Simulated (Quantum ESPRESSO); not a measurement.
# How the atoms sit in TmCo₂

TmCo₂, cubic, space group Fd3̄m (No. 227), a = 6.972 Å. The picture shows the structure after relaxing cell and atoms with PBEsol in Quantum ESPRESSO.

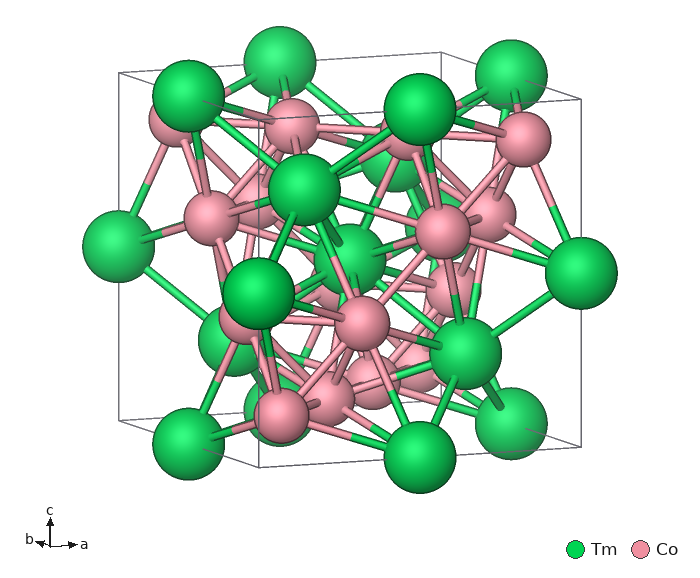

The frame is the conventional cell.

Around each Tm lie four Tm, at the corners of a regular tetrahedron, 3.02 Å away. Each Co has six Tm and six Co neighbours, six at 2.47 Å and six at 2.89 Å, at the corners of a distorted icosahedron.

The conventional cell holds 8 formula units in 338.9 Å³, which makes a density of 11.24 g/cm³.

Cost of the run (Quantum ESPRESSO's pw.x, cell relaxation, PBEsol, spin-polarised, TmCo2, 6 atoms, k-mesh 6×6×6, cutoff 1306.1 eV): 9.9 min of wall time on 4 MPI ranks of Arm Neoverse V1, shared host.

[This study's Quantum ESPRESSO runs used version 7.5.]
